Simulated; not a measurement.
# Density of states of SiS₂ bilayer

SiS₂ bilayer, with a = 7.473 Å and b = 5.783 Å in the plane. Calculated with the PBEsol functional (a plane-wave cutoff of 420 eV and 4 × 6 × 1 k-points). The curves are smoothed (Gaussian, σ = 0.24 eV). Zero is the top of the valence band.

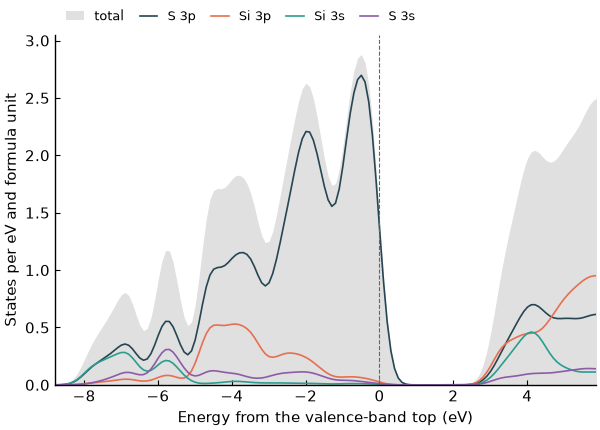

At the top of the valence band, within 1 eV of its edge, the states are almost purely S 3p (94 %). The gap is 2.9 eV wide. The tallest filled peak in the plot stands near −0.5 eV and is nearly all S 3p (94 %).

PBEsol as a rule gives too small a gap.

Run time: 34 s on 8 threads of AMD EPYC 7B13 (Zen 3), shared host (SCF, states at listed k-points and DOS, PBEsol, SiS2, 24 atoms, k-mesh 4×6×1, cutoff 420 eV).
